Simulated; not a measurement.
# Effective band structure of Cu₃Sb

Cu₃Sb, cubic, space group Fm3̄m (No. 225); a = 6.226 Å. Its primitive cell is four times as large as that of a simpler lattice with one atom a cell, if the elements that take turns on its sites are counted as one. The map shows how much of each wave vector k of the small cell the states hold. For this picture levels are drawn 200 meV wide (full width at half height); dark means much weight. Computed with r²SCAN (a plane-wave cutoff of 500 eV and 10 × 10 × 10 k-points). Zero is the Fermi level. Labels are those of the small cell's zone, taken as ideal.

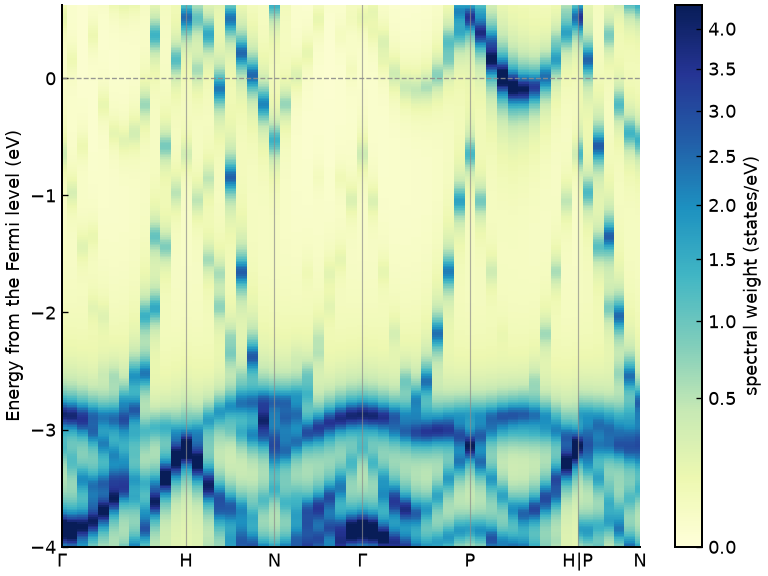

Between −4.0 eV and the Fermi level, 26 % of the weight lies in levels that hold at least 0.8 of a state (levels at one energy counted together), and 39 % in levels under half. Some bands run through, others break up into pieces. Deeper bands aren't counted, and may be mixed less or more.

## Exercises

1. Why are some of the bands faint?

## Answers

1. The true cell is four times as large, so four wave vectors of the small cell fold onto one, and the order mixes their states. A state's shares over them add up to one. A state that is faint here has its weight at the others.

Spin–orbit coupling is left out; with Sb it would split and shift some states. The structure is taken as given: this run doesn't tell whether it is the form that the compound takes at room conditions.

Cost of the run (SCF, states at listed k-points, bands and DOS, r2SCAN, Cu3Sb, 4 atoms, k-mesh 10×10×10, cutoff 500 eV, dense mesh 14×14×14): 5.2 s of wall time on 4 threads of AMD EPYC 9R45 (Zen 5), shared host.
